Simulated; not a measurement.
# MgBH2 (doublet): trial inputs and their diagnosis at scale of all distances = 1.493

3 inputs are run for MgBH2 (doublet) as typed; the log has to tell whether the result can be used and what must change.

Computed with an electronic-structure code, Gaussian basis. Level: the settings change from run to run.

7 further runs of the same task are left out: 6 that didn't finish, 1 set aside as unsound or not needed. Runs told in other sessions of the task aren't counted.

## 1. What is computed

The geometry derives from a PBE0/def2-TZVP stationary point (not a proven minimum). All distances are scaled together.

4 atoms, charge 0, spin multiplicity 2.

Atoms are counted from 1 here; the program's logs count them from 0.

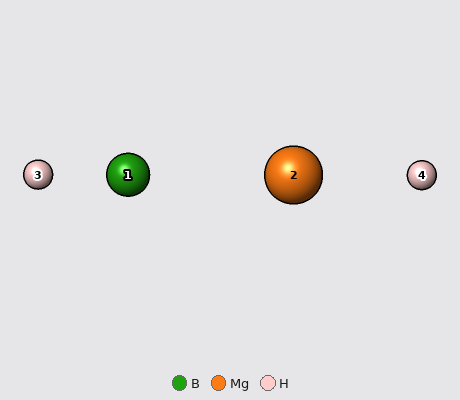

The geometry (boron green, magnesium orange, hydrogen pink); atoms are numbered from 1 in the order of the file.

## 2. Try 1

Contents of in.yaml:

```yaml
crystal:
  periodic: [false, false, false]
  atoms:
    - {symbol: B, position_ang: [0.000000, 0.000000, 1.829463]}
    - {symbol: Mg, position_ang: [0.000000, 0.000000, -1.449997]}
    - {symbol: H, position_ang: [0.000000, 0.000000, 3.613404]}
    - {symbol: H, position_ang: [0.000000, 0.000000, -3.992870]}
basis:
  gaussian: {orbitals: 6-31G}
magnetization: {spin_polarized: false, initial_magnetization: 1}
hamiltonian: {xc: {name: PBE}}
correlation: {method: fic_mrcisd_q, electrons: outside_noble_gas}
scf: {lower_state_search: full}
```

On the command line:

```bash
$ dft run in.yaml --threads 1 --pin off --events-out ev --progress --plain --max-ram 2393MiB
```

The log of the run:

```text
Error: this correlation method needs an active space: name one as the reference
```

Run time: 0.03 s. Hardware: 1 thread of AMD EPYC 9B14, shared host.

Diagnosis: The run was refused. This method needs an active space and has none. Fix: add an active_space block.

## 3. Try 2

Contents of in.yaml:

```yaml
crystal:
  periodic: [false, false, false]
  atoms:
    - {symbol: B, position_ang: [0.300000, 0.300000, -1.149997]}
    - {symbol: Mg, position_ang: [0.000000, 0.000000, -1.449997]}
    - {symbol: H, position_ang: [0.000000, 0.000000, 3.613404]}
    - {symbol: H, position_ang: [0.000000, 0.000000, -3.992870]}
basis:
  gaussian: {orbitals: 6-31G}
magnetization: {spin_polarized: false, initial_magnetization: 1}
correlation: {method: fic_nevpt4_sd, electrons: all, active_space: {window: {electrons: 5, orbitals: 5}}}
accuracy: high
```

Launched as before.

The log of the run (excerpt; [...] marks lines left out):

```text
Functional definition: HF
  name "HF"
  cite "Fock, Z. Phys. 61, 126 (1930) doi:10.1007/BF01340294"
  parent pbe
[...]
549 factors; integrals over basis functions are off by at most 3.7e-9 eV
[...]
mean field -5924.69753605 eV, -217.7286185458 hartree, gradient 3.1e-8 eV, S^2 0.750000; 9 other end points of the search recorded, 0 dependent functions left out
reference -5924.69753605 eV, -217.7286185458 hartree; 10, 9 occupied and 16, 17 virtual orbitals, 549 factors
state -5927.44694013 eV, -217.8296572821 hartree
state -5927.44694013 eV, -217.8296572821 hartree; corrected -5929.08301651 eV, -217.8897819800 hartree
state -5926.02827918 eV, -217.7775224538 hartree
state -5926.02827918 eV, -217.7775224538 hartree; corrected -5927.74812282 eV, -217.8407255415 hartree
state -5927.44694013 eV, -217.8296572821 hartree; corrected -5929.08301651 eV, -217.8897819800 hartree
the orbitals are reached from a further start. From the first start the search ends at -5926.01905191 eV, -217.7771833576 hartree
Total energy: -5929.08301651 eV, -217.8897819800 hartree
```

Run time: 1.4 s. Hardware: 1 thread of AMD EPYC 9B14, shared host.

**Diagnosis.** The run converged, which proves nothing about the input. One atom lies on top of another. The shortest distance is 0.52 Å, against 1.78 Å in the geometry of step 1. Its energy belongs to another geometry. To mend it, restore its position.

## 4. Try 3

Contents of in.yaml:

```yaml
crystal:
  periodic: [false, false, false]
  atoms:
    - {symbol: B, position_ang: [0.000000, 0.000000, 1.829463]}
    - {symbol: Mg, position_ang: [0.000000, 0.000000, -1.449997]}
    - {symbol: H, position_ang: [0.000000, 0.000000, 3.613404]}
    - {symbol: H, position_ang: [0.000000, 0.000000, -3.992870]}
basis:
  gaussian: {orbitals: 6-31G}
magnetization: {spin_polarized: false, initial_magnetization: 1}
correlation: {method: sc_nevpt2, electrons: outside_noble_gas}
output: {forces: true}
```

The command is unchanged.

The log of the run:

```text
Error: this correlation method needs an active space: name one as the reference
```

Run time: 0.03 s. Hardware: 1 thread of AMD EPYC 9B14, shared host.

What is wrong: The run was refused. This method needs an active space and has none. Fix: add an active_space block.

## 5. How the runs ended

| try | level | ended | cause | time |
| --- | --- | --- | --- | --- |
| 1 | 'fic_mrcisd_q'/6-31G | refused | this method needs an active space and has none | 0.03 s |
| 2 | NEVPT4(SD)(5,5)/6-31G | converged | one atom lies on top of another | 1.4 s |
| 3 | 'sc_nevpt2'/6-31G | refused | this method needs an active space and has none | 0.03 s |

2 refused, 1 converged. The input that converges on a wrong geometry or spin is the dangerous one: no error points at it, so geometry and ⟨S²⟩ have to be checked.
